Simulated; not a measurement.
# Molecular dynamics of In₈P₇F₃

In₈P₇F₃ (In8P7 zinc blende ring disc), computed with RKS PBE/def2-SVP.

The geometry comes from this level: PBE-D4/def2-SVP. Figures and captions count atoms from 1; the log counts them from 0 in places.

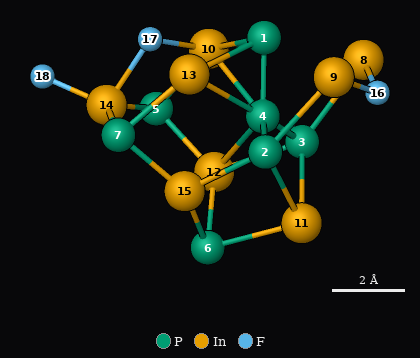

Fig. 1: The starting structure (ball-and-stick view, seen at a tilt; atoms are numbered from 1 in the order of the input). Sticks mark near contacts.

**Input**
```yaml
crystal:
  periodic: [false, false, false]
  atoms:
    - {symbol: P, position_ang: [-0.963832, -1.653598, 1.631824]}
    - {symbol: P, position_ang: [-2.335925, 1.128629, -0.240887]}
    - {symbol: P, position_ang: [-0.575760, -1.762328, -2.050003]}
    - {symbol: P, position_ang: [-0.892381, -0.530385, -0.289197]}
    - {symbol: P, position_ang: [3.372794, -0.654548, -0.448608]}
    - {symbol: P, position_ang: [0.589544, 1.987386, -3.156168]}
    - {symbol: P, position_ang: [0.976067, 3.051835, 1.416885]}
    - {symbol: In, position_ang: [-2.067121, -3.762733, -0.516872]}
    - {symbol: In, position_ang: [-4.054401, -0.816663, 1.104584]}
    - {symbol: In, position_ang: [1.558170, -1.758831, 0.977328]}
    - {symbol: In, position_ang: [-1.903596, 0.565636, -3.114011]}
    - {symbol: In, position_ang: [1.502979, -0.109636, -2.094743]}
    - {symbol: In, position_ang: [-0.519967, 1.038339, 2.212411]}
    - {symbol: In, position_ang: [2.904941, 1.371944, 1.132628]}
    - {symbol: In, position_ang: [-0.059006, 2.498394, -0.809056]}
    - {symbol: F, position_ang: [-3.769135, -2.311437, -0.498752]}
    - {symbol: F, position_ang: [1.737728, -0.060979, 2.477327]}
    - {symbol: F, position_ang: [4.498901, 1.778994, 2.265308]}
basis:
  gaussian: {orbitals: def2-SVP}
hamiltonian: {xc: {name: PBE}}
md: {timestep: 0.5 fs, n_steps: 25, ensemble: nvt_langevin, temperature: 300, initial_velocities: maxwell_boltzmann, friction: 0.01, seed: 387}
scf: {omitted_lower_state_checks: [starts]}
```

Hardware: 2 CPU threads, shared host.

Launched with:
```bash
dft run in.yaml --threads 2 --pin off --events-out ev --progress --plain --max-ram 32768MiB --backend cuda --devices 0, --max-vram 18GiB
```

**Log**
```
Functional definition: PBE
  name "PBE"
  cite "Perdew, Burke & Ernzerhof, Phys. Rev. Lett. 77, 3865 (1996) doi:10.1103/PhysRevLett.77.3865"
  parent pbe
  parameter kappa = 0.804
  parameter beta = 0.06672455060314922
  exchange = pbe_x(kappa = kappa, mu = beta*pi^2/3)
  correlation = pbe_c(beta = beta)
these checks for a lower state are left out or cut short: starts
4421 factors; their error is unknown
mean field evaluation 1: about -114499.8829 eV, gradient 7.9e1 eV
mean field evaluation 2: about -114056.3724 eV, gradient 3.6e2 eV
mean field evaluation 4: about -114502.3225 eV, gradient 5.6e1 eV
mean field evaluation 8: about -114513.8473 eV, gradient 1.1e1 eV
mean field evaluation 16: about -114514.2749 eV, gradient 4.8e-2 eV
mean field -114514.19610122 eV, -4208.3190862100 hartree, gradient 5.7e-5 eV, S^2 0.000000; 0 other end points of the search recorded, 0 dependent functions left out
the calculation of the forces begins
reference -114514.19617321 eV, -4208.3190888554 hartree; 150, 150 occupied and 226, 226 virtual orbitals, 4421 factors
md step     0: t =     0.00 fs  T =   283.3 K  F+E_penalty+E_count = -114514.19610122 eV  E_kin = 0.659226 eV  (44 SCF iters)
these checks for a lower state are left out or cut short: starts, cluster_reference, orbital_swaps, neighbouring_geometries, increment
4421 factors; their error is unknown
mean field evaluation 32: about -114514.2717 eV, gradient 6.4e-4 eV
mean field -114514.19584622 eV, -4208.3190768387 hartree, gradient 2.6e-5 eV, S^2 0.000000; 0 other end points of the search recorded, 0 dependent functions left out
[... from here on the field's lines of each further geometry are left out, up to the last ...]
md step     1: t =     0.50 fs  T =   282.9 K  F+E_penalty+E_count = -114514.19584622 eV  E_kin = 0.658144 eV  (41 SCF iters)
md step     2: t =     1.00 fs  T =   268.8 K  F+E_penalty+E_count = -114514.19518736 eV  E_kin = 0.625475 eV  (42 SCF iters)
md step     3: t =     1.50 fs  T =   275.0 K  F+E_penalty+E_count = -114514.19417573 eV  E_kin = 0.639748 eV  (41 SCF iters)
md step     4: t =     2.00 fs  T =   278.5 K  F+E_penalty+E_count = -114514.19279742 eV  E_kin = 0.647864 eV  (41 SCF iters)
md step     5: t =     2.50 fs  T =   261.3 K  F+E_penalty+E_count = -114514.19107877 eV  E_kin = 0.608035 eV  (41 SCF iters)
md step     6: t =     3.00 fs  T =   263.6 K  F+E_penalty+E_count = -114514.18903695 eV  E_kin = 0.613241 eV  (41 SCF iters)
md step     7: t =     3.50 fs  T =   270.3 K  F+E_penalty+E_count = -114514.18654547 eV  E_kin = 0.628927 eV  (42 SCF iters)
md step     8: t =     4.00 fs  T =   276.6 K  F+E_penalty+E_count = -114514.18361972 eV  E_kin = 0.643540 eV  (42 SCF iters)
md step     9: t =     4.50 fs  T =   273.9 K  F+E_penalty+E_count = -114514.18039564 eV  E_kin = 0.637337 eV  (42 SCF iters)
md step    10: t =     5.00 fs  T =   264.1 K  F+E_penalty+E_count = -114514.17698419 eV  E_kin = 0.614424 eV  (42 SCF iters)
md step    11: t =     5.50 fs  T =   266.7 K  F+E_penalty+E_count = -114514.17337978 eV  E_kin = 0.620589 eV  (42 SCF iters)
md step    12: t =     6.00 fs  T =   263.9 K  F+E_penalty+E_count = -114514.16954602 eV  E_kin = 0.614033 eV  (42 SCF iters)
md step    13: t =     6.50 fs  T =   260.1 K  F+E_penalty+E_count = -114514.16549918 eV  E_kin = 0.605233 eV  (42 SCF iters)
md step    14: t =     7.00 fs  T =   255.3 K  F+E_penalty+E_count = -114514.16123398 eV  E_kin = 0.593994 eV  (42 SCF iters)
md step    15: t =     7.50 fs  T =   263.8 K  F+E_penalty+E_count = -114514.15677143 eV  E_kin = 0.613837 eV  (40 SCF iters)
md step    16: t =     8.00 fs  T =   265.2 K  F+E_penalty+E_count = -114514.15205091 eV  E_kin = 0.617072 eV  (41 SCF iters)
md step    17: t =     8.50 fs  T =   268.7 K  F+E_penalty+E_count = -114514.14709189 eV  E_kin = 0.625097 eV  (42 SCF iters)
md step    18: t =     9.00 fs  T =   263.0 K  F+E_penalty+E_count = -114514.14192507 eV  E_kin = 0.611964 eV  (42 SCF iters)
md step    19: t =     9.50 fs  T =   273.7 K  F+E_penalty+E_count = -114514.13649052 eV  E_kin = 0.636900 eV  (42 SCF iters)
md step    20: t =    10.00 fs  T =   272.5 K  F+E_penalty+E_count = -114514.13070443 eV  E_kin = 0.634059 eV  (42 SCF iters)
md step    21: t =    10.50 fs  T =   261.1 K  F+E_penalty+E_count = -114514.12487728 eV  E_kin = 0.607587 eV  (18 SCF iters)
md step    22: t =    11.00 fs  T =   260.3 K  F+E_penalty+E_count = -114514.11917236 eV  E_kin = 0.605749 eV  (42 SCF iters)
md step    23: t =    11.50 fs  T =   260.1 K  F+E_penalty+E_count = -114514.11333087 eV  E_kin = 0.605138 eV  (42 SCF iters)
md step    24: t =    12.00 fs  T =   253.7 K  F+E_penalty+E_count = -114514.10719722 eV  E_kin = 0.590351 eV  (34 SCF iters)
the calculation of the forces begins
reference -114514.10114239 eV, -4208.3155965373 hartree; 150, 150 occupied and 226, 226 virtual orbitals, 4421 factors
these checks for a lower state are left out or cut short: starts
4421 factors; their error is unknown
mean field -114514.10107040 eV, -4208.3155938915 hartree, gradient 2.3e-5 eV, S^2 0.000000; 0 other end points of the search recorded, 0 dependent functions left out
the calculation of the forces begins
reference -114514.10114239 eV, -4208.3155965373 hartree; 150, 150 occupied and 226, 226 virtual orbitals, 4421 factors
md step    25: t =    12.50 fs  T =   251.2 K  F+E_penalty+E_count = -114514.10107040 eV  E_kin = 0.584367 eV  (18 SCF iters)
```

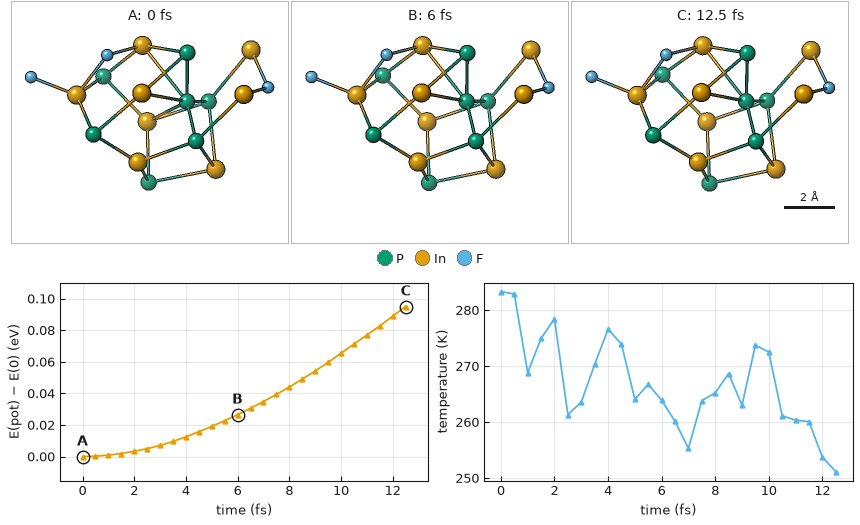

Fig. 2: Frames of the molecular dynamics (ball-and-stick, seen at a tilt) above the curves, on which the letters mark them. The trajectory kept here has 26 frames over 12.5 fs. The temperature starts at 283 K, ranges from 251 to 283 K and averages 262 K over the second half. The potential energy ends 0.095 eV above its first value. After an unweighted best fit of the last frame on the first, the root-mean-square displacement is 0.05 Å, and P5 has moved furthest (0.08 Å).

```
Total energy: -114514.10114239 eV, -4208.3155965373 hartree
Atom 0 at    -0.964863    -1.643277     1.607743 Å, force    -0.222818    -0.300360     0.452196 eV/Å
Atom 1 at    -2.307030     1.130447    -0.280784 Å, force    -0.343274     0.059645     0.176935 eV/Å
Atom 2 at    -0.527387    -1.746584    -1.994161 Å, force    -0.143261    -0.324714    -0.399386 eV/Å
Atom 3 at    -0.865306    -0.514990    -0.263267 Å, force    -0.101419     0.227244    -0.252812 eV/Å
Atom 4 at     3.439726    -0.718993    -0.418447 Å, force    -0.536605     0.244843     0.007453 eV/Å
Atom 5 at     0.562116     1.996329    -3.194065 Å, force     0.135039    -0.163810     0.133244 eV/Å
Atom 6 at     0.986978     3.083934     1.390604 Å, force    -0.049598    -0.047006     0.042736 eV/Å
Atom 7 at    -2.068361    -3.744644    -0.541017 Å, force    -0.194043     0.129769     0.037283 eV/Å
Atom 8 at    -4.058396    -0.803658     1.119589 Å, force    -0.003992     0.011772    -0.016870 eV/Å
Atom 9 at     1.527038    -1.750826     0.979727 Å, force     0.471902     0.140819     0.024239 eV/Å
Atom 10 at    -1.907831     0.568546    -3.102414 Å, force     0.079277    -0.083419    -0.052544 eV/Å
Atom 11 at     1.532415    -0.124271    -2.120068 Å, force     0.319058     0.186668     0.068060 eV/Å
Atom 12 at    -0.514648     1.041390     2.247074 Å, force     0.087161     0.210695     0.100100 eV/Å
Atom 13 at     2.877133     1.373556     1.139190 Å, force     0.154814    -0.233455    -0.078723 eV/Å
Atom 14 at    -0.059309     2.483450    -0.821281 Å, force     0.150122     0.136069    -0.065618 eV/Å
Atom 15 at    -3.830738    -2.283588    -0.488671 Å, force     0.203030    -0.146172     0.007855 eV/Å
Atom 16 at     1.734597    -0.025923     2.548123 Å, force    -0.085521    -0.114688    -0.252289 eV/Å
Atom 17 at     4.507673     1.728872     2.231066 Å, force     0.080128     0.066101     0.068138 eV/Å
Dipole moment:    -1.305005    -0.787291    -0.219628 e Å
Checks for a lower state left out: starts
```

**Trajectory as extended XYZ (Å, eV, eV/Å), 6 of the 26 frames kept, from step=0 to step=25**
```
18
Properties=species:S:1:pos:R:3:forces:R:3 step=0 time_fs=0.0 energy=-114514.19610 temperature=283.3
P    -0.9638   -1.6536    1.6318   -0.0566  -0.0693   0.0368
P    -2.3359    1.1286   -0.2409   -0.0942   0.0373   0.0187
P    -0.5758   -1.7623   -2.0500   -0.0138  -0.0767  -0.0635
P    -0.8924   -0.5304   -0.2892   -0.0647  -0.0480   0.0052
P     3.3728   -0.6545   -0.4486    0.0877  -0.0339  -0.0096
P     0.5895    1.9874   -3.1562    0.0055   0.0367  -0.0750
P     0.9761    3.0518    1.4169    0.0182   0.0805   0.0429
In   -2.0671   -3.7627   -0.5169   -0.0128   0.0054   0.0166
In   -4.0544   -0.8167    1.1046    0.0016  -0.0225  -0.0017
In    1.5582   -1.7588    0.9773    0.0469  -0.0346   0.0379
In   -1.9036    0.5656   -3.1140   -0.0107   0.0309  -0.0574
In    1.5030   -0.1096   -2.0947    0.0440  -0.0022  -0.0566
In   -0.5200    1.0383    2.2124   -0.0040   0.0236   0.0480
In    2.9049    1.3719    1.1326    0.0339   0.0184   0.0229
In   -0.0590    2.4984   -0.8091   -0.0028   0.0648  -0.0142
F    -3.7691   -2.3114   -0.4988   -0.0183  -0.0149   0.0122
F     1.7377   -0.0610    2.4773    0.0079  -0.0050   0.0221
F     4.4989    1.7790    2.2653    0.0322   0.0094   0.0148
18
Properties=species:S:1:pos:R:3:forces:R:3 step=5 time_fs=2.5 energy=-114514.19108 temperature=261.3
P    -0.9641   -1.6489    1.6265   -0.0852  -0.1419   0.1376
P    -2.3304    1.1260   -0.2504   -0.1358   0.0500   0.0541
P    -0.5682   -1.7570   -2.0406   -0.0321  -0.1433  -0.1361
P    -0.8856   -0.5295   -0.2837   -0.0858   0.0387  -0.0663
P     3.3873   -0.6697   -0.4417   -0.0502   0.0344  -0.0115
P     0.5847    1.9872   -3.1629    0.0286   0.0044  -0.0358
P     0.9806    3.0572    1.4112   -0.0119   0.0592   0.0431
In   -2.0662   -3.7599   -0.5232   -0.0540   0.0342   0.0207
In   -4.0564   -0.8147    1.1073    0.0008  -0.0201  -0.0101
In    1.5513   -1.7562    0.9773    0.1323   0.0035   0.0484
In   -1.9044    0.5657   -3.1127    0.0066   0.0109  -0.0520
In    1.5088   -0.1128   -2.0989    0.1146   0.0276  -0.0205
In   -0.5183    1.0387    2.2195    0.0169   0.0736   0.0568
In    2.8997    1.3716    1.1349    0.0179  -0.0580  -0.0426
In   -0.0601    2.4956   -0.8111    0.0261   0.0711  -0.0248
F    -3.7807   -2.3076   -0.4972    0.0303  -0.0409   0.0166
F     1.7383   -0.0541    2.4930   -0.0149  -0.0367  -0.0397
F     4.4974    1.7686    2.2586    0.0957   0.0333   0.0623
18
Properties=species:S:1:pos:R:3:forces:R:3 step=10 time_fs=5.0 energy=-114514.17698 temperature=264.1
P    -0.9638   -1.6452    1.6217   -0.1192  -0.2012   0.2244
P    -2.3241    1.1256   -0.2589   -0.1829   0.0503   0.0872
P    -0.5587   -1.7527   -2.0302   -0.0591  -0.2125  -0.2160
P    -0.8794   -0.5279   -0.2793   -0.1057   0.1201  -0.1092
P     3.4020   -0.6839   -0.4358   -0.1878   0.0959  -0.0082
P     0.5796    1.9888   -3.1692    0.0543  -0.0347  -0.0013
P     0.9823    3.0629    1.4045   -0.0172   0.0320   0.0561
In   -2.0661   -3.7564   -0.5281   -0.0965   0.0658   0.0240
In   -4.0579   -0.8120    1.1103    0.0002  -0.0135  -0.0154
In    1.5448   -1.7531    0.9777    0.2231   0.0366   0.0497
In   -1.9053    0.5661   -3.1107    0.0245  -0.0090  -0.0498
In    1.5142   -0.1157   -2.1033    0.1843   0.0654   0.0087
In   -0.5170    1.0387    2.2268    0.0353   0.1181   0.0650
In    2.8949    1.3711    1.1369   -0.0192  -0.1226  -0.1052
In   -0.0605    2.4927   -0.8132    0.0510   0.0796  -0.0413
F    -3.7941   -2.3019   -0.4955    0.0828  -0.0719   0.0177
F     1.7385   -0.0482    2.5089   -0.0339  -0.0576  -0.1005
F     4.4954    1.7572    2.2525    0.1658   0.0591   0.1141
18
Properties=species:S:1:pos:R:3:forces:R:3 step=15 time_fs=7.5 energy=-114514.15677 temperature=263.8
P    -0.9637   -1.6439    1.6167   -0.1554  -0.2449   0.3066
P    -2.3174    1.1259   -0.2667   -0.2456   0.0619   0.1185
P    -0.5474   -1.7510   -2.0188   -0.0938  -0.2503  -0.2722
P    -0.8746   -0.5243   -0.2739   -0.0998   0.1525  -0.1714
P     3.4156   -0.6965   -0.4302   -0.3175   0.1528  -0.0032
P     0.5723    1.9912   -3.1753    0.0888  -0.0768   0.0229
P     0.9842    3.0687    1.3987   -0.0298   0.0126   0.0618
In   -2.0670   -3.7527   -0.5323   -0.1311   0.0896   0.0274
In   -4.0584   -0.8096    1.1134   -0.0009  -0.0057  -0.0187
In    1.5385   -1.7505    0.9784    0.3120   0.0686   0.0405
In   -1.9060    0.5666   -3.1087    0.0410  -0.0359  -0.0468
In    1.5192   -0.1189   -2.1090    0.2446   0.1049   0.0367
In   -0.5161    1.0391    2.2340    0.0521   0.1551   0.0763
In    2.8891    1.3716    1.1383    0.0086  -0.1736  -0.1280
In   -0.0598    2.4901   -0.8159    0.0757   0.0949  -0.0411
F    -3.8067   -2.2961   -0.4939    0.1263  -0.0971   0.0173
F     1.7373   -0.0411    2.5226   -0.0516  -0.0783  -0.1510
F     4.4962    1.7470    2.2468    0.1761   0.0696   0.1244
18
Properties=species:S:1:pos:R:3:forces:R:3 step=20 time_fs=10.0 energy=-114514.13070 temperature=272.5
P    -0.9637   -1.6433    1.6124   -0.1914  -0.2789   0.3814
P    -2.3101    1.1274   -0.2737   -0.3173   0.0712   0.1500
P    -0.5366   -1.7491   -2.0073   -0.1257  -0.2832  -0.3237
P    -0.8703   -0.5201   -0.2682   -0.0856   0.1729  -0.2290
P     3.4281   -0.7084   -0.4241   -0.4347   0.2044  -0.0002
P     0.5653    1.9939   -3.1839    0.1194  -0.1217   0.0680
P     0.9860    3.0763    1.3938   -0.0424  -0.0159   0.0572
In   -2.0676   -3.7486   -0.5363   -0.1629   0.1099   0.0312
In   -4.0588   -0.8069    1.1166   -0.0008  -0.0003  -0.0244
In    1.5325   -1.7493    0.9789    0.3953   0.1026   0.0339
In   -1.9070    0.5673   -3.1057    0.0583  -0.0613  -0.0485
In    1.5252   -0.1219   -2.1150    0.2904   0.1482   0.0570
In   -0.5151    1.0400    2.2403    0.0711   0.1882   0.0912
In    2.8829    1.3728    1.1389    0.0855  -0.2092  -0.1064
In   -0.0595    2.4872   -0.8188    0.1141   0.1164  -0.0490
F    -3.8187   -2.2904   -0.4925    0.1653  -0.1168   0.0192
F     1.7361   -0.0339    2.5364   -0.0678  -0.0945  -0.2051
F     4.5024    1.7381    2.2380    0.1291   0.0679   0.0972
18
Properties=species:S:1:pos:R:3:forces:R:3 step=25 time_fs=12.5 energy=-114514.10107 temperature=251.2
P    -0.9649   -1.6433    1.6077   -0.2228  -0.3004   0.4522
P    -2.3070    1.1304   -0.2808   -0.3433   0.0596   0.1769
P    -0.5274   -1.7466   -1.9942   -0.1433  -0.3247  -0.3994
P    -0.8653   -0.5150   -0.2633   -0.1014   0.2272  -0.2528
P     3.4397   -0.7190   -0.4184   -0.5366   0.2448   0.0075
P     0.5621    1.9963   -3.1941    0.1350  -0.1638   0.1332
P     0.9870    3.0839    1.3906   -0.0496  -0.0470   0.0427
In   -2.0684   -3.7446   -0.5410   -0.1940   0.1298   0.0373
In   -4.0584   -0.8037    1.1196   -0.0040   0.0118  -0.0169
In    1.5270   -1.7508    0.9797    0.4719   0.1408   0.0242
In   -1.9078    0.5685   -3.1024    0.0793  -0.0834  -0.0525
In    1.5324   -0.1243   -2.1201    0.3191   0.1867   0.0681
In   -0.5146    1.0414    2.2471    0.0872   0.2107   0.1001
In    2.8771    1.3736    1.1392    0.1548  -0.2335  -0.0787
In   -0.0593    2.4834   -0.8213    0.1501   0.1361  -0.0656
F    -3.8307   -2.2836   -0.4887    0.2030  -0.1462   0.0079
F     1.7346   -0.0259    2.5481   -0.0855  -0.1147  -0.2523
F     4.5077    1.7289    2.2311    0.0801   0.0661   0.0681
```

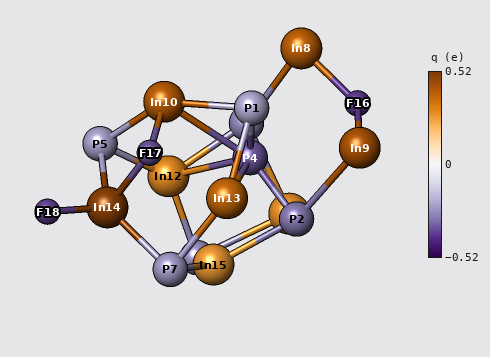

Fig. 3: Mulliken charges, as the colour of each atom (ball-and-stick view, seen at a tilt; atoms are numbered from 1 in the order of the input). By element: P −0.34 to −0.21, In +0.26 to +0.50 and F −0.39 to −0.35 e.

**Key numbers**

```csv
quantity,value
outcome,finished
mean temperature over the second half,262 K
trajectory,"25 steps, 12.5 fs"
ensemble,nvt_langevin
temperature in the input,300 K
time step,0.5 fs
potential energy (last step),−114514.1011 eV
SCF solution under orbital rotations (last step),stable
largest force (length of the vector) (last step),0.590 eV/Å
dipole moment (last step),7.40 D
wall time,2.6 min (CPU time 3.1 min)
peak memory,1.1 GiB
```

**Remarks**

So short a trajectory is not equilibrated. The logged temperature at the start can lie below the typed one, since it is counted over all degrees of freedom.

Hardware: one NVIDIA H100 GPU, with 2 threads of AMD EPYC 7R13. The machine and GPU were shared with other jobs. The program was a development build.
